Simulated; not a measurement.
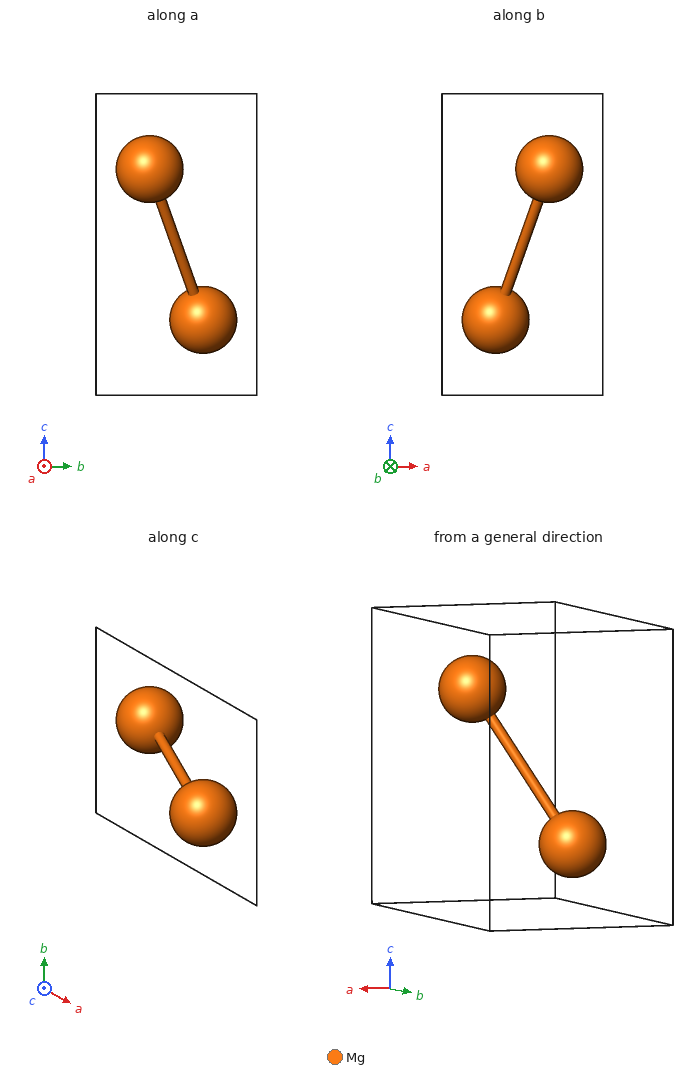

The image is a ball-and-stick drawing of a crystal, viewed along the a axis, along the b axis, along the c axis and from a general direction. The parallelepiped is the conventional unit cell.

The cell is given by a = 3.195 Å, b = 3.195 Å, c = 5.188 Å, α = 90.00°, β = 90.00°, γ = 120.00°.

Pairs joined by sticks: Mg–Mg up to 3.44 Å (cut-off distances).

Q: How many atoms does the box hold, once sharing is allowed for?

A: 2 (magnesium), counting shared atoms by their share.

Q: Which space group does it belong to?

A: P6_3/mmc (No. 194), with Mg on 2c.

Q: Structure type?

A: Hexagonal close-packed (Mg type).

Q: What extended units do the bonds make?

A: The bonds build a three-dimensional framework.

Starting structure: a structure as deposited in the Crystallography Open Database. Earlier steps of the study may have refined or changed the cell and positions. It went into a calculation with the program.
